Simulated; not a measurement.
**CH4ClF3MoO2: one molecule under many settings**

Aim: run CH4ClF3MoO2 under a spread of inputs, and see what each costs and gives.

Computed with an electronic-structure code, Gaussian basis. Level: the settings change from run to run.

## Step 1: The molecule

The geometry comes from an earlier relaxation with PBE0-D4 in a triple-zeta def2 set; it is a stationary point, not always the lowest conformer. Mo takes a core potential in def2 sets; no spin-orbit term is included.

SMILES `C[O][Mo]([OH])([F])([F])([F])[Cl]`, 12 atoms, charge 0, spin multiplicity 1.

Atoms are counted from 1 here; the program's logs count them from 0.

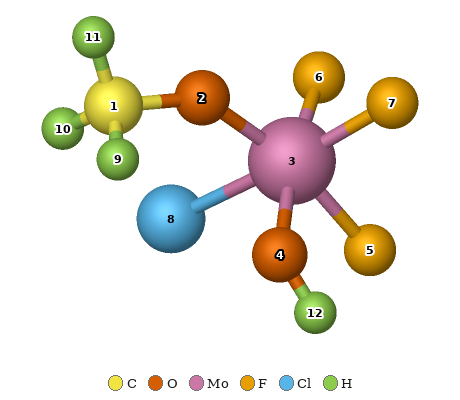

The geometry (carbon yellow, oxygen orange, molybdenum pink, fluorine amber, chlorine blue, hydrogen green); atoms are numbered from 1 in the order of the file.

## Step 2: wB97X-V/def2-mTZVP

Set apart from the defaults: charge +1, multiplicity 2, high accuracy.

File in.yaml:

```yaml
crystal:
  periodic: [false, false, false]
  atoms:
    - {symbol: C, position_ang: [1.659778, -1.071685, 0.241353]}
    - {symbol: O, position_ang: [0.971354, 0.125636, 0.055893]}
    - {symbol: Mo, position_ang: [-0.658947, 0.872204, -0.010838]}
    - {symbol: O, position_ang: [-1.119087, -0.534317, -1.156206]}
    - {symbol: F, position_ang: [-2.470737, 1.243275, -0.127663]}
    - {symbol: F, position_ang: [-0.432472, 2.367289, 1.048419]}
    - {symbol: F, position_ang: [-0.255024, 2.020003, -1.398960]}
    - {symbol: Cl, position_ang: [-1.138969, -0.290795, 1.934844]}
    - {symbol: H, position_ang: [1.349219, -1.776973, -0.534856]}
    - {symbol: H, position_ang: [1.394246, -1.465360, 1.228716]}
    - {symbol: H, position_ang: [2.731292, -0.878131, 0.178808]}
    - {symbol: H, position_ang: [-2.030663, -0.611147, -1.459499]}
basis:
  gaussian: {orbitals: def2-mTZVP}
total_charge: 1
magnetization: {spin_polarized: true, initial_magnetization: 1}
hamiltonian: {xc: {name: wB97X-V}}
accuracy: high
```

On the command line:

```
> dft run in.yaml --threads 2 --pin off --events-out ev --progress --plain --max-ram 32768MiB --backend cpu
```

The program printed:

```text
Functional definition: wB97X-V
  name "wB97X-V"
  cite "Mardirossian & Head-Gordon, Phys. Chem. Chem. Phys. 16, 9904 (2014) doi:10.1039/C3CP54374A"
  cite "Becke, J. Chem. Phys. 107, 8554 (1997) doi:10.1063/1.475007"
  cite "Vydrov & Van Voorhis, J. Chem. Phys. 133, 244103 (2010) doi:10.1063/1.3521275"
  parameter omega = 0.3/bohr
  parameter cx = 0.167
  parameter cx1 = 0.603
  parameter cx2 = 1.194
  parameter css0 = 0.556
  parameter css1 = -0.257
  parameter cos0 = 1.219
  parameter cos1 = -1.850
  parameter b = 6.0
  parameter c = 0.01
  exchange = spin_sum(e_x_unif_sr(omega)*poly(b97_u_x, 1 - cx, cx1, cx2)) + cx*exact_x_sr(omega) + exact_x_lr(omega)
  correlation = spin_sum(e_c_pw_same_spin*poly(b97_u_same, css0, css1))
      + integral(e_c_pw_opposite_spin*poly(b97_u_opposite, cos0, cos1)) + vv10(b, c)
3867 factors; integrals over basis functions are off by at most 4.5e-8 eV
604 factors; integrals over basis functions are off by at most 1.7e-9 eV
mean field evaluation 1: about -27692.0233 eV, gradient 8.5e1 eV
mean field evaluation 2: about -27551.1946 eV, gradient 2.2e2 eV
mean field evaluation 4: about -27714.8157 eV, gradient 1.9e1 eV
mean field evaluation 8: about -27715.9041 eV, gradient 8.2e-1 eV
mean field evaluation 16: about -27716.1269 eV, gradient 8.2e-2 eV
mean field evaluation 32: about -27716.1415 eV, gradient 2.2e-3 eV
mean field -27716.14152516 eV, -1018.5494143743 hartree, gradient 2.5e-8 eV, S^2 0.780109; 6 other end points of the search recorded, 0 dependent functions left out
reference -27716.14152478 eV, -1018.5494143603 hartree; 42, 41 occupied and 149, 150 virtual orbitals, 3867 factors
Total energy: -27716.14152478 eV, -1018.5494143603 hartree
```

Wall time 4.9 min (2 threads of AMD EPYC 7R13, shared host); peak memory 2.7 GiB.

⟨S²⟩ 0.780.

## Step 3: SVWN5/def2-TZVPP

in.yaml: that of step 2 with these lines changed.

```diff
@@ -16,6 +16,3 @@
 basis:
-  gaussian: {orbitals: def2-mTZVP}
-total_charge: 1
-magnetization: {spin_polarized: true, initial_magnetization: 1}
-hamiltonian: {xc: {name: wB97X-V}}
-accuracy: high
+  gaussian: {orbitals: def2-TZVPP}
+hamiltonian: {xc: {name: SVWN5}}
```

On the command line:

```
> dft run in.yaml --threads 2 --pin off --events-out ev --progress --plain --max-ram 32768MiB --backend cuda --devices 0, --max-vram 18GiB
```

The program printed:

```text
Functional definition: SVWN5
  name "SVWN5"
  cite "Dirac, Proc. Camb. Phil. Soc. 26, 376 (1930) doi:10.1017/S0305004100016108"
  cite "Slater, Phys. Rev. 81, 385 (1951) doi:10.1103/PhysRev.81.385"
  cite "Vosko, Wilk & Nusair, Can. J. Phys. 58, 1200 (1980) doi:10.1139/p80-159"
  exchange = slater_x
  correlation = vwn5_c
1779 factors; their error is unknown
mean field evaluation 1: about -27582.9165 eV, gradient 1.2e2 eV
mean field evaluation 2: about -27189.9234 eV, gradient 4.2e2 eV
mean field evaluation 4: about -27588.9111 eV, gradient 9.9e1 eV
mean field evaluation 8: about -27605.4098 eV, gradient 3.9e0 eV
mean field evaluation 16: about -27605.4217 eV, gradient 1.1e-1 eV
mean field -27605.42168382 eV, -1014.4805352537 hartree, gradient 4.7e-5 eV, S^2 0.000000; 0 other end points of the search recorded, 0 dependent functions left out
reference -27605.42175796 eV, -1014.4805379781 hartree; 42, 42 occupied and 298, 298 virtual orbitals, 1779 factors
Total energy: -27605.42175796 eV, -1014.4805379781 hartree
```

Run time: 21 s. Hardware: 1 × H100 (card shared with other runs) with 2 threads of AMD EPYC 7R13, shared host; peak host memory 0.85 GiB.

## Step 4: CCSD(T)/def2-SVP

Options: atoms shaken by 0.08 Å.

File in.yaml:

```yaml
crystal:
  periodic: [false, false, false]
  atoms:
    - {symbol: C, position_ang: [1.706047, -1.143073, 0.335750]}
    - {symbol: O, position_ang: [0.869067, 0.089809, -0.009971]}
    - {symbol: Mo, position_ang: [-0.614546, 0.886956, 0.143082]}
    - {symbol: O, position_ang: [-1.215946, -0.587073, -1.112032]}
    - {symbol: F, position_ang: [-2.328572, 1.164927, -0.157603]}
    - {symbol: F, position_ang: [-0.365688, 2.361724, 1.118524]}
    - {symbol: F, position_ang: [-0.330619, 2.229319, -1.364706]}
    - {symbol: Cl, position_ang: [-1.094433, -0.320518, 1.961497]}
    - {symbol: H, position_ang: [1.235607, -1.664271, -0.499624]}
    - {symbol: H, position_ang: [1.462415, -1.471636, 1.144175]}
    - {symbol: H, position_ang: [2.639368, -0.881528, 0.209399]}
    - {symbol: H, position_ang: [-2.033668, -0.538226, -1.474592]}
basis:
  gaussian: {orbitals: def2-SVP}
hamiltonian: {xc: {name: HF}}
correlation: {method: ccsd_t}
```

Launched as before.

The program printed:

```text
Functional definition: HF
  name "HF"
  cite "Fock, Z. Phys. 61, 126 (1930) doi:10.1007/BF01340294"
  parent pbe
  exchange = exact_x
  correlation = 0
1473 factors; integrals over basis functions are off by at most 1.1e-3 eV
mean field evaluation 1: about -27596.7772 eV, gradient 8.1e1 eV
mean field evaluation 2: about -27597.0778 eV, gradient 8.2e1 eV
mean field evaluation 4: about -27610.0026 eV, gradient 1.3e1 eV
mean field evaluation 8: about -27610.3937 eV, gradient 1.5e0 eV
mean field evaluation 16: about -27610.4053 eV, gradient 2.1e-6 eV
mean field evaluation 32: about -27610.1550 eV, gradient 4.2e0 eV
mean field -27610.40532110 eV, -1014.6636805456 hartree, gradient 2.1e-6 eV, S^2 0.000000; 1 other end points of the search recorded, 0 dependent functions left out
11 core orbitals not correlated: weight in the atoms' cores, before any rotation towards them, 1.000 or more for the frozen orbitals, at most 0.000 for the correlated occupied ones
reference -27610.40532110 eV, -1014.6636805456 hartree; 31, 31 occupied and 111, 111 virtual orbitals, 1473 factors
second order -45.68417243 eV of doubles, -0.00000000 eV of singles
cycle   1  -42.14278053 eV  change     3.5e0 eV  update   3.6e-1
cycle   2  -44.30910318 eV  change    -2.2e0 eV  update   2.6e-1
cycle   3  -44.69936011 eV  change   -3.9e-1 eV  update   6.3e-2
cycle   4  -44.78674401 eV  change   -8.7e-2 eV  update   3.1e-2
cycle   5  -44.74670857 eV  change    4.0e-2 eV  update   1.7e-2
cycle   6  -44.73515475 eV  change    1.2e-2 eV  update   8.5e-3
cycle   7  -44.74032537 eV  change   -5.2e-3 eV  update   5.6e-3
cycle   8  -44.74182179 eV  change   -1.5e-3 eV  update   3.1e-3
cycle   9  -44.74109141 eV  change    7.3e-4 eV  update   1.7e-3
cycle  10  -44.74319500 eV  change   -2.1e-3 eV  update   7.1e-4
cycle  11  -44.74320791 eV  change   -1.3e-5 eV  update   4.1e-4
cycle  12  -44.74244900 eV  change    7.6e-4 eV  update   2.1e-4
cycle  13  -44.74244463 eV  change    4.4e-6 eV  update   1.5e-4
cycle  14  -44.74243850 eV  change    6.1e-6 eV  update   8.1e-5
cycle  15  -44.74236171 eV  change    7.7e-5 eV  update   4.8e-5
perturbative correction -1.90950572 eV, -0.0701730408 hartree
Total energy: -27657.05718853 eV, -1016.3781050516 hartree
```

Run time: 11 s. Hardware: 1 × H100 (card shared with other runs) with 2 threads of AMD EPYC 7R13, shared host; peak host memory 0.89 GiB.

T1 0.025.

## Step 5: PBEsol/def2-TZVPP

Options: charge +1, multiplicity 2, D3(BJ) with three-body dispersion.

File in.yaml:

```yaml
crystal:
  periodic: [false, false, false]
  atoms:
    - {symbol: C, position_ang: [1.659778, -1.071685, 0.241353]}
    - {symbol: O, position_ang: [0.971354, 0.125636, 0.055893]}
    - {symbol: Mo, position_ang: [-0.658947, 0.872204, -0.010838]}
    - {symbol: O, position_ang: [-1.119087, -0.534317, -1.156206]}
    - {symbol: F, position_ang: [-2.470737, 1.243275, -0.127663]}
    - {symbol: F, position_ang: [-0.432472, 2.367289, 1.048419]}
    - {symbol: F, position_ang: [-0.255024, 2.020003, -1.398960]}
    - {symbol: Cl, position_ang: [-1.138969, -0.290795, 1.934844]}
    - {symbol: H, position_ang: [1.349219, -1.776973, -0.534856]}
    - {symbol: H, position_ang: [1.394246, -1.465360, 1.228716]}
    - {symbol: H, position_ang: [2.731292, -0.878131, 0.178808]}
    - {symbol: H, position_ang: [-2.030663, -0.611147, -1.459499]}
basis:
  gaussian: {orbitals: def2-TZVPP}
total_charge: 1
magnetization: {spin_polarized: true, initial_magnetization: 1}
hamiltonian: {xc: {name: PBEsol}, dispersion: d3bjatm}
output: {forces: true}
```

The command is unchanged.

The program printed:

```text
Functional definition: PBEsol
  name "PBEsol"
  cite "Perdew et al., Phys. Rev. Lett. 100, 136406 (2008) doi:10.1103/PhysRevLett.100.136406"
  cite "Perdew, Burke & Ernzerhof, Phys. Rev. Lett. 77, 3865 (1996) doi:10.1103/PhysRevLett.77.3865"
  parent pbesol
  exchange = pbesol_x
  correlation = pbesol_c
1779 factors; their error is unknown
mean field evaluation 1: about -27612.5697 eV, gradient 9.8e1 eV
mean field evaluation 2: about -27182.7391 eV, gradient 3.2e2 eV
mean field evaluation 4: about -27601.9897 eV, gradient 1.1e2 eV
mean field evaluation 8: about -27647.1885 eV, gradient 9.3e-1 eV
mean field evaluation 16: about -27647.1923 eV, gradient 2.2e-5 eV
mean field evaluation 32: about -27646.9744 eV, gradient 5.6e0 eV
mean field evaluation 64: about -27647.0550 eV, gradient 2.0e0 eV
mean field -27647.19226197 eV, -1016.0155756874 hartree, gradient 2.5e-6 eV, S^2 0.756734; 10 other end points of the search recorded, 0 dependent functions left out
the calculation of the forces begins
reference -27647.19233156 eV, -1016.0155782449 hartree; 42, 41 occupied and 298, 299 virtual orbitals, 1779 factors
Total energy: -27647.33911509 eV, -1016.0209724399 hartree
Atom 0 at     1.659778    -1.071685     0.241353 Å, force     0.328269     0.555871    -0.430348 eV/Å
Atom 1 at     0.971354     0.125636     0.055893 Å, force     0.823814    -0.960539     0.551924 eV/Å
Atom 2 at    -0.658947     0.872204    -0.010838 Å, force    -1.078604     3.457953    -1.701871 eV/Å
Atom 3 at    -1.119087    -0.534317    -1.156206 Å, force     0.614165    -0.657590     0.420134 eV/Å
Atom 4 at    -2.470737     1.243275    -0.127663 Å, force     0.405577    -0.265932     0.221646 eV/Å
Atom 5 at    -0.432472     2.367289     1.048419 Å, force    -0.054735    -0.461727     0.223966 eV/Å
Atom 6 at    -0.255024     2.020003    -1.398960 Å, force    -0.083226    -0.554910     0.400156 eV/Å
Atom 7 at    -1.138969    -0.290795     1.934844 Å, force    -0.106148    -0.417332     0.673495 eV/Å
Atom 8 at     1.349219    -1.776973    -0.534856 Å, force    -0.238926    -0.359774    -0.260271 eV/Å
Atom 9 at     1.394246    -1.465360     1.228716 Å, force    -0.117890    -0.267543     0.408855 eV/Å
Atom 10 at     2.731292    -0.878131     0.178808 Å, force     0.368538     0.066967     0.068180 eV/Å
Atom 11 at    -2.030663    -0.611147    -1.459499 Å, force    -0.860833    -0.135445    -0.575866 eV/Å
Dipole moment:     0.541297    -1.249208     0.095614 e Å
```

Wall time 30 s (1 × H100 (card shared with other runs) with 2 threads of AMD EPYC 7R13, shared host); peak host memory 0.97 GiB.

Largest force 4.002 eV/Å, ⟨S²⟩ 0.757.

## Step 6: BHLYP/def2-SVPD

This run has a point charge of 0.50 e beside it, D3(BJ) with three-body dispersion.

in.yaml: that of step 5 with these lines changed.

```diff
@@ -16,6 +16,4 @@
 basis:
-  gaussian: {orbitals: def2-TZVPP}
-total_charge: 1
-magnetization: {spin_polarized: true, initial_magnetization: 1}
-hamiltonian: {xc: {name: PBEsol}, dispersion: d3bjatm}
+  gaussian: {orbitals: def2-SVPD, point_charges: [{charge: 0.50, position_ang: [5.281, -0.591, -0.117]}]}
+hamiltonian: {xc: {name: BHLYP}, dispersion: d3bjatm}
 output: {forces: true}
```

On the command line:

```
> dft run in.yaml --threads 2 --pin off --events-out ev --progress --plain --max-ram 32768MiB --backend cpu
```

The program printed:

```text
Functional definition: BHLYP
  name "BHLYP"
  cite "Becke, J. Chem. Phys. 98, 1372 (1993) doi:10.1063/1.464304"
  cite "Becke, Phys. Rev. A 38, 3098 (1988) doi:10.1103/PhysRevA.38.3098"
  cite "Lee, Yang & Parr, Phys. Rev. B 37, 785 (1988) doi:10.1103/PhysRevB.37.785"
  parameter a = 0.5
  exchange = (1 - a)*b88_x + a*exact_x
  correlation = lyp_c
2195 factors; integrals over basis functions are off by at most 1.1e-3 eV
mean field evaluation 1: about -27688.7151 eV, gradient 9.8e1 eV
mean field evaluation 2: about -27542.7836 eV, gradient 3.0e2 eV
mean field evaluation 4: about -27705.6711 eV, gradient 1.9e1 eV
mean field evaluation 8: about -27706.6990 eV, gradient 2.1e0 eV
mean field evaluation 16: about -27706.7080 eV, gradient 2.5e-3 eV
mean field -27706.70804464 eV, -1018.2027403592 hartree, gradient 4.1e-5 eV, S^2 0.000000; 0 other end points of the search recorded, 0 dependent functions left out
the calculation of the forces begins
reference -27706.70827161 eV, -1018.2027487003 hartree; 42, 42 occupied and 186, 186 virtual orbitals, 2195 factors
Total energy: -27707.23075778 eV, -1018.2219497127 hartree
Atom 0 at     1.659778    -1.071685     0.241353 Å, force    -0.398595     0.026962     0.020137 eV/Å
Atom 1 at     0.971354     0.125636     0.055893 Å, force     0.113797    -0.018270     0.000766 eV/Å
Atom 2 at    -0.658947     0.872204    -0.010838 Å, force    -0.408664    -0.079206    -0.386113 eV/Å
Atom 3 at    -1.119087    -0.534317    -1.156206 Å, force    -0.190591     0.420084     0.271547 eV/Å
Atom 4 at    -2.470737     1.243275    -0.127663 Å, force     0.369136    -0.086916     0.011696 eV/Å
Atom 5 at    -0.432472     2.367289     1.048419 Å, force     0.018493    -0.229651    -0.159716 eV/Å
Atom 6 at    -0.255024     2.020003    -1.398960 Å, force     0.011355    -0.129163     0.183621 eV/Å
Atom 7 at    -1.138969    -0.290795     1.934844 Å, force     0.028580    -0.007160     0.032230 eV/Å
Atom 8 at     1.349219    -1.776973    -0.534856 Å, force     0.048939     0.044139     0.045781 eV/Å
Atom 9 at     1.394246    -1.465360     1.228716 Å, force     0.065494     0.019988    -0.073909 eV/Å
Atom 10 at     2.731292    -0.878131     0.178808 Å, force    -0.024860     0.027102     0.008300 eV/Å
Atom 11 at    -2.030663    -0.611147    -1.459499 Å, force     0.296083    -0.017881     0.055776 eV/Å
Dipole moment:     0.266594    -0.796757    -0.230076 e Å
```

Wall time 12 s (2 threads of AMD EPYC 7R13, shared host); peak memory 0.96 GiB.

Largest force 0.568 eV/Å, dipole 4.18 D.

[end of part 1 of 2]
